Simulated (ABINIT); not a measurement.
## Run report: FePt$_{3}$, hubbard response calculation (part 1 of 3)

FePt$_{3}$ (4 atoms in the cell), computed with Kohn-Sham DFT of a periodic cell, PBEsol, DFT+U, JTH PAW PBE v2.0, spin-polarised (ABINIT 10.8.3).

The structure derives from an entry of the Crystallography Open Database.

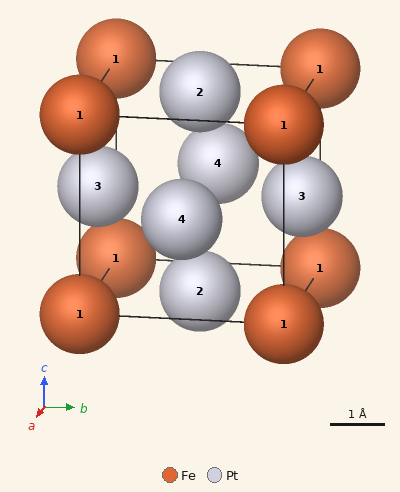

Fig. 1: The input geometry (spheres-only view of the cell of the calculation, seen slightly off an axis; atoms are numbered from 1 in the order of the input).

## Results in brief

```csv
quantity,value
outcome,converged
space group (tolerance 0.01 Å),Pm-3m (221)
electrons treated,46
free energy,−5594.6472 eV
Fermi energy of the self-consistent step,9.144 eV
gap on the k-point mesh,none (metallic)
net moment of the cell,4.28 μB
pressure,−0.82 GPa
largest force (length of the vector),under 0.001 eV/Å
hardware,"1 thread of Arm Neoverse N1, 24 GiB of memory available, shared host"
wall time,25 min
peak memory,0.24 GiB
```

Points of doubt noted for this run: cell small for linear response; cutoff too low for stress. Spin–orbit coupling is left out, which matters for Pt.

## The input
```
# Datasets
ndtset 2

# Pseudopotentials
pp_dirpath "./"
pseudos "Fe.GGA_PBE-JTH.xml, Pt.GGA_PBE-JTH.xml"

# Structure
acell 3.864 3.864 3.864 Angstrom
rprim
     1.0000000000     0.0000000000     0.0000000000
     0.0000000000     1.0000000000     0.0000000000
     0.0000000000     0.0000000000     1.0000000000
ntypat 2
znucl 26 78
natom 4
typat 1 2 2 2
xred
            0.0            0.0            0.0
            1/2            1/2            0.0
            1/2            0.0            1/2
            0.0            1/2            1/2

# Plane-wave basis
ecut 22.0
pawecutdg 44.0
pawxcdev 0

# k points
kptopt 2
ngkpt 4 4 4
nshiftk 1
shiftk 0.0 0.0 0.0

# Exchange and correlation
ixc -116133

# Bands and occupations
nband 29
occopt 3
tsmear 0.00499791

# Spin
nsppol 2
spinat
     0.0000000000     0.0000000000     3.0000000000
     0.0000000000     0.0000000000     0.0000000000
     0.0000000000     0.0000000000     0.0000000000
     0.0000000000     0.0000000000     0.0000000000
nsym 1

# DFT+U
usepawu 1
lpawu 2 -1
upawu 0.0 0.0 eV
jpawu 0.0 0.0 eV
dmatpuopt 2

# SCF cycle
nstep 120
tolvrs 1.0e-9

# Output
prteig 0
prtebands 0
prtden 0
prtwf 0

# Linear response
irdwfk 1
macro_uj 4
pawujat 1
pawujv1 -0.1 eV
pawujv2 0.1 eV
```

## File gs.abi
```
# Pseudopotentials
pp_dirpath "./"
pseudos "Fe.GGA_PBE-JTH.xml, Pt.GGA_PBE-JTH.xml"

# Structure
acell 3.864 3.864 3.864 Angstrom
rprim
     1.0000000000     0.0000000000     0.0000000000
     0.0000000000     1.0000000000     0.0000000000
     0.0000000000     0.0000000000     1.0000000000
ntypat 2
znucl 26 78
natom 4
typat 1 2 2 2
xred
            0.0            0.0            0.0
            1/2            1/2            0.0
            1/2            0.0            1/2
            0.0            1/2            1/2

# Plane-wave basis
ecut 22.0
pawecutdg 44.0
pawxcdev 0

# k points
kptopt 2
ngkpt 4 4 4
nshiftk 1
shiftk 0.0 0.0 0.0

# Exchange and correlation
ixc -116133

# Bands and occupations
nband 29
occopt 3
tsmear 0.00499791

# Spin
nsppol 2
spinat
     0.0000000000     0.0000000000     3.0000000000
     0.0000000000     0.0000000000     0.0000000000
     0.0000000000     0.0000000000     0.0000000000
     0.0000000000     0.0000000000     0.0000000000
nsym 1

# DFT+U
usepawu 1
lpawu 2 -1
upawu 0.0 0.0 eV
jpawu 0.0 0.0 eV
dmatpuopt 2

# SCF cycle
nstep 120
tolvrs 1.0e-9

# Output
prteig 0
prtebands 0
prtden 0
```

Launched with:
```bash
abinit gs.abi > log 2>&1
ln -s gso_WFK runi_DS1_WFK
ln -s gso_WFK runi_DS2_WFK
abinit run.abi > log 2>&1
lruj runo_DS1_LRUJ.nc runo_DS2_LRUJ.nc > lruj.log 2>&1
```

## The program's output
```
.Version 10.8.3 of ABINIT
 DATASET    1 : space group P1 (#  1); Bravais aP (primitive triclinic)
================================================================================
 Values of the parameters that define the memory need for DATASET  1.
     intxc =       0    ionmov =       0      iscf =      17    lmnmax =      18
     lnmax =       6     mgfft =      32  mpssoang =       3    mqgrid =    3001
     natom =       4  nloc_mem =       2    nspden =       2   nspinor =       1
    nsppol =       2      nsym =       1    n1xccc =       1    ntypat =       2
    occopt =       3   xclevel =       2
       mpw =        1936          nfft =       32768          nkpt =          36
 PAW method is used; the additional fine FFT grid is defined by:
   mgfftf=        45    nfftf =     91125
================================================================================
================================================================================

 DATASET    2 : space group P1 (#  1); Bravais aP (primitive triclinic)
================================================================================
 Values of the parameters that define the memory need for DATASET  2.
     intxc =       0    ionmov =       0      iscf =      17    lmnmax =      18
     lnmax =       6     mgfft =      32  mpssoang =       3    mqgrid =    3001
     natom =       4  nloc_mem =       2    nspden =       2   nspinor =       1
    nsppol =       2      nsym =       1    n1xccc =       1    ntypat =       2
    occopt =       3   xclevel =       2
       mpw =        1936          nfft =       32768          nkpt =          36
 PAW method is used; the additional fine FFT grid is defined by:
   mgfftf=        45    nfftf =     91125
================================================================================
================================================================================

--------------------------------------------------------------------------------
------------- Echo of variables that govern the present computation ------------
--------------------------------------------------------------------------------
 -outvars: echo values of preprocessed input variables --------
            acell      7.3019017505E+00  7.3019017505E+00  7.3019017505E+00 Bohr
              amu      5.58470000E+01  1.95080000E+02
         atvshift1      -0.00367   -0.00367   -0.00367   -0.00367   -0.00367
                         0.00367    0.00367    0.00367    0.00367    0.00367
                         0.00000    0.00000    0.00000    0.00000    0.00000
                         0.00000    0.00000    0.00000    0.00000    0.00000
                         0.00000    0.00000    0.00000    0.00000    0.00000
                         0.00000    0.00000    0.00000    0.00000    0.00000
                         0.00000    0.00000    0.00000    0.00000    0.00000
                         0.00000    0.00000    0.00000    0.00000    0.00000
         atvshift2       0.00367    0.00367    0.00367    0.00367    0.00367
                        -0.00367   -0.00367   -0.00367   -0.00367   -0.00367
                         0.00000    0.00000    0.00000    0.00000    0.00000
                         0.00000    0.00000    0.00000    0.00000    0.00000
                         0.00000    0.00000    0.00000    0.00000    0.00000
                         0.00000    0.00000    0.00000    0.00000    0.00000
                         0.00000    0.00000    0.00000    0.00000    0.00000
                         0.00000    0.00000    0.00000    0.00000    0.00000
           diemix      4.50000000E-01
             ecut      2.20000000E+01 Hartree
           irdwfk           1
              ixc     -116133
           jdtset        1    2
           kptopt           2
         kptrlatt        4    0    0      0    4    0      0    0    4
          kptrlen      2.92076070E+01
            lpawu           2      -1
         macro_uj        4
            natom           4
            nband          29
        natvshift        5
           ndtset           2
            ngfft          32      32      32
          ngfftdg          45      45      45
             nkpt          36
           nspden           2
           nsppol           2
            nstep         120
             nsym           1
           ntypat           2
           occopt           3
        pawecutdg      4.40000000E+01 Hartree
           pawujv1    -3.6749322176E-03 Hartree
           pawujv2     3.6749322176E-03 Hartree
         pawxcdev           0
           prtden           0
        prtebands           0
           prteig           0
            prtwf           0
          spgroup           1
           spinat      0.0000000000E+00  0.0000000000E+00  3.0000000000E+00
                       0.0000000000E+00  0.0000000000E+00  0.0000000000E+00
                       0.0000000000E+00  0.0000000000E+00  0.0000000000E+00
                       0.0000000000E+00  0.0000000000E+00  0.0000000000E+00
           tolvrs      1.00000000E-09
           tsmear      4.99791000E-03 Hartree
            typat      1  2  2  2
          usepawu           1
           useylm           1
           xangst      0.0000000000E+00  0.0000000000E+00  0.0000000000E+00
                       1.9320000000E+00  1.9320000000E+00  0.0000000000E+00
                       1.9320000000E+00  0.0000000000E+00  1.9320000000E+00
                       0.0000000000E+00  1.9320000000E+00  1.9320000000E+00
            xcart      0.0000000000E+00  0.0000000000E+00  0.0000000000E+00
                       3.6509508753E+00  3.6509508753E+00  0.0000000000E+00
                       3.6509508753E+00  0.0000000000E+00  3.6509508753E+00
                       0.0000000000E+00  3.6509508753E+00  3.6509508753E+00
             xred      0.0000000000E+00  0.0000000000E+00  0.0000000000E+00
                       5.0000000000E-01  5.0000000000E-01  0.0000000000E+00
                       5.0000000000E-01  0.0000000000E+00  5.0000000000E-01
                       0.0000000000E+00  5.0000000000E-01  5.0000000000E-01
            znucl       26.00000   78.00000

================================================================================

 chkinp: Checking input parameters for consistency, jdtset=   1.

 chkinp: Checking input parameters for consistency, jdtset=   2.

================================================================================
== DATASET  1 ==================================================================

--- !DatasetInfo
iteration_state: {dtset: 1, }
dimensions: {natom: 4, nkpt: 36, mband: 29, nsppol: 2, nspinor: 1, nspden: 2, mpw: 1936, }
cutoff_energies: {ecut:  22.0, pawecutdg:  44.0, }
electrons: {nelect:   4.60000000E+01, charge:   0.00000000E+00, occopt:   3.00000000E+00, tsmear:   4.99791000E-03, }
meta: {optdriver: 0, ionmov: 0, optcell: 0, iscf: 17, paral_kgb: 0, }
...

 Real(R)+Recip(G) space primitive vectors, cartesian coordinates (Bohr,Bohr^-1):
 R(1)=  7.3019018  0.0000000  0.0000000  G(1)=  0.1369506  0.0000000  0.0000000
 R(2)=  0.0000000  7.3019018  0.0000000  G(2)=  0.0000000  0.1369506  0.0000000
 R(3)=  0.0000000  0.0000000  7.3019018  G(3)=  0.0000000  0.0000000  0.1369506
 Unit cell volume ucvol=  3.8932111E+02 bohr^3
 Angles (23,13,12)=  9.00000000E+01  9.00000000E+01  9.00000000E+01 degrees

 Coarse grid specifications (used for wave-functions):

 getcut: wavevector=  0.0000  0.0000  0.0000  ngfft=  32  32  32
         ecut(hartree)=     22.000   => boxcut(ratio)=   2.07557

 Fine grid specifications (used for densities):

 getcut: wavevector=  0.0000  0.0000  0.0000  ngfft=  45  45  45
         ecut(hartree)=     44.000   => boxcut(ratio)=   2.01802

--- Pseudopotential description ------------------------------------------------
- pspini: atom type   1  psp file is ./Fe.GGA_PBE-JTH.xml
 Pseudopotential format is: paw10
 basis_size (lnmax)=  6 (lmn_size= 18), orbitals=   0   0   1   1   2   2
 Spheres core radius: rc_sph= 2.11531574
 Shapefunction is SIN type: shapef(r)=[sin(pi*r/rshp)/(pi*r/rshp)]**2
 Radius for shape functions =  1.80687083
 Compensation charge density is not taken into account in XC energy/potential

- pspini: atom type   2  psp file is ./Pt.GGA_PBE-JTH.xml
 Pseudopotential format is: paw10
 basis_size (lnmax)=  6 (lmn_size= 18), orbitals=   0   0   1   1   2   2
 Spheres core radius: rc_sph= 2.51621648
 Shapefunction is SIN type: shapef(r)=[sin(pi*r/rshp)/(pi*r/rshp)]**2
 Radius for shape functions =  2.25451594
 Compensation charge density is not taken into account in XC energy/potential

   5.83087120E+03                                ecore*ucvol(ha*bohr**3)
--------------------------------------------------------------------------------

-inwffil : will read wavefunctions from disk file runi_DS1_WFK

 ******************************************
 DFT+U Method used: FLL
 ******************************************

================================================================================

--- !BeginCycle
iteration_state: {dtset: 1, }
solver: {iscf: 17, nstep: 120, nline: 4, wfoptalg: 10, }
tolerances: {tolvrs: 1.00E-09, }
...

     iter   Etot(hartree)      deltaE(h)  residm     nres2   difmagsph maxmagsph
 ETOT  1  -205.61142255107    -2.056E+02 4.150E-04 8.721E-02 3.316E+00 3.316E+00
 ETOT  2  -205.61275429971    -1.332E-03 2.373E-04 1.521E+00 2.467E-01 3.069E+00
 ETOT  3  -205.61144639114     1.308E-03 4.407E-04 1.509E-01 2.791E-01 3.348E+00
 ETOT  4  -205.61151956964    -7.318E-05 3.231E-04 1.505E-01 5.906E-03 3.342E+00
 ETOT  5  -205.61135107055     1.685E-04 2.367E-04 2.521E-03 5.646E-02 3.286E+00
 ETOT  6  -205.61136034348    -9.273E-06 1.659E-04 2.883E-04 2.992E-03 3.283E+00
 ETOT  7  -205.61136376262    -3.419E-06 1.996E-04 1.030E-03 5.017E-03 3.288E+00
 ETOT  8  -205.61136318335     5.793E-07 1.578E-04 5.031E-05 4.288E-03 3.284E+00
 ETOT  9  -205.61136355850    -3.752E-07 1.865E-04 1.921E-05 3.197E-04 3.284E+00
 ETOT 10  -205.61136367360    -1.151E-07 1.449E-04 8.028E-06 5.405E-04 3.284E+00
 ETOT 11  -205.61136368389    -1.029E-08 1.703E-04 5.543E-06 1.202E-04 3.283E+00
 ETOT 12  -205.61136369217    -8.280E-09 1.315E-04 9.386E-07 3.129E-04 3.284E+00
 ETOT 13  -205.61136369441    -2.239E-09 1.521E-04 1.681E-07 1.960E-04 3.284E+00
 ETOT 14  -205.61136369548    -1.069E-09 1.173E-04 2.786E-08 4.455E-05 3.284E+00
 ETOT 15  -205.61136369560    -1.166E-10 1.336E-04 8.026E-09 6.503E-06 3.284E+00
 ETOT 16  -205.61136369564    -4.846E-11 1.029E-04 2.355E-09 5.982E-06 3.284E+00
 ETOT 17  -205.61136369565    -1.032E-11 1.154E-04 5.646E-10 9.296E-06 3.284E+00

 At SCF step   17       nres2   =  5.65E-10 < tolvrs=  1.00E-09 =>converged.

 Cartesian components of stress tensor (hartree/bohr^3)
  sigma(1 1)=  1.23756962E-05  sigma(3 2)= -2.94823727E-12
  sigma(2 2)=  1.23752974E-05  sigma(3 1)= -3.95971321E-11
  sigma(3 3)=  1.23759103E-05  sigma(2 1)= -2.54293683E-11

--- !ResultsGS
iteration_state: {dtset: 1, }
comment   : Summary of ground state results
lattice_vectors:
- [  7.3019018,   0.0000000,   0.0000000, ]
- [  0.0000000,   7.3019018,   0.0000000, ]
- [  0.0000000,   0.0000000,   7.3019018, ]
lattice_lengths: [   7.30190,    7.30190,    7.30190, ]
lattice_angles: [ 90.000,  90.000,  90.000, ] # degrees, (23, 13, 12)
lattice_volume:   3.8932111E+02
convergence: {deltae: -1.032E-11, res2:  5.646E-10, residm:  1.154E-04, diffor: null, }
etotal    :  -2.05611364E+02
entropy   :   0.00000000E+00
fermie    :   3.36917127E-01
cartesian_stress_tensor: # hartree/bohr^3
- [  1.23756962E-05,  -2.54293683E-11,  -3.95971321E-11, ]
- [ -2.54293683E-11,   1.23752974E-05,  -2.94823727E-12, ]
- [ -3.95971321E-11,  -2.94823727E-12,   1.23759103E-05, ]
pressure_GPa:  -3.6410E-01
xred      :
- [  0.0000E+00,   0.0000E+00,   0.0000E+00, Fe]
- [  5.0000E-01,   5.0000E-01,   0.0000E+00, Pt]
- [  5.0000E-01,   0.0000E+00,   5.0000E-01, Pt]
- [  0.0000E+00,   5.0000E-01,   5.0000E-01, Pt]
cartesian_forces: # hartree/bohr
- [  3.31844638E-08,  -9.22606118E-09,   5.36114320E-09, ]
- [  4.70727447E-08,   1.52861147E-08,  -5.37224048E-09, ]
- [ -5.96526232E-08,  -1.18220436E-08,  -1.68440850E-09, ]
- [ -2.06045853E-08,   5.76199007E-09,   1.69550579E-09, ]
force_length_stats: {min:   2.14621575E-08, max:   6.08361192E-08, mean:   4.17348417E-08, }
...

 Integrated electronic and magnetization densities in atomic spheres:
 ------------------------------------------------------------------------------------------------------------
 Radius=ratsph(iatom), smearing ratsm=  0.0000. Diff(up-dn)=approximate z local magnetic moment.
    Atom    Radius    up_density   dn_density  Total(up+dn)  Diff(up-dn)
    1 Fe   2.11532     8.720529     5.436690     14.157219     3.283839
    2 Pt   2.51622     4.508965     4.167262      8.676227     0.341703
    3 Pt   2.51622     4.508964     4.167261      8.676225     0.341704
    4 Pt   2.51622     4.508965     4.167262      8.676227     0.341703
 ------------------------------------------------------------------------------------------------------------
  Sum:                22.247424    17.938474     40.185898     4.308949
 Total magnetization (from the atomic spheres):                4.308949
 Total magnetization (exact up - dn):                          4.334727

 ---------- DFT+U DATA ---------------------------------------------------

 ====== For Atom     1, occupations for correlated orbitals. lpawu =   2

 Atom   1. Occ. for lpawu and for spin  1 =   4.47082
 Atom   1. Occ. for lpawu and for spin  2 =   1.20714
 => On atom   1,  local Mag. for lpawu is       -3.263683

 == Occupation matrix for correlated orbitals:

 Occupation matrix for spin  1
     0.89017    0.00000    0.00000    0.00000   -0.00000
     0.00000    0.89017   -0.00000    0.00000   -0.00000
     0.00000   -0.00000    0.90015    0.00000   -0.00000
     0.00000    0.00000    0.00000    0.89017   -0.00000
    -0.00000   -0.00000   -0.00000   -0.00000    0.90015

 Occupation matrix for spin  2
     0.27282    0.00000   -0.00000    0.00000    0.00000
     0.00000    0.27282    0.00000    0.00000   -0.00000
    -0.00000    0.00000    0.19434   -0.00000    0.00000
     0.00000    0.00000   -0.00000    0.27282   -0.00000
     0.00000   -0.00000    0.00000   -0.00000    0.19434

 ---------- calculate U, (J) start ----------

 All pawujat  ok and equal to   1
 macro_uj=4 and nspden=2, Hunds J determination -- L. MacEnulty August 2021

*********************************************************************
************************  Linear Response J  ************************

 Info printed for perturbed atom:    1

  Perturbations         Magnetizations
 --------------- -----------------------------
    beta  [eV]     Unscreened      Screened
 --------------- -----------------------------
   0.0000000000   3.1949597636   3.1949597636
  -0.1000000000   3.2405438104   3.2636857193

                    Scalar response functions:
                    Chi0 [eV^-1]:     -1.01298
                    Chi [eV^-1]:      -0.68726
```
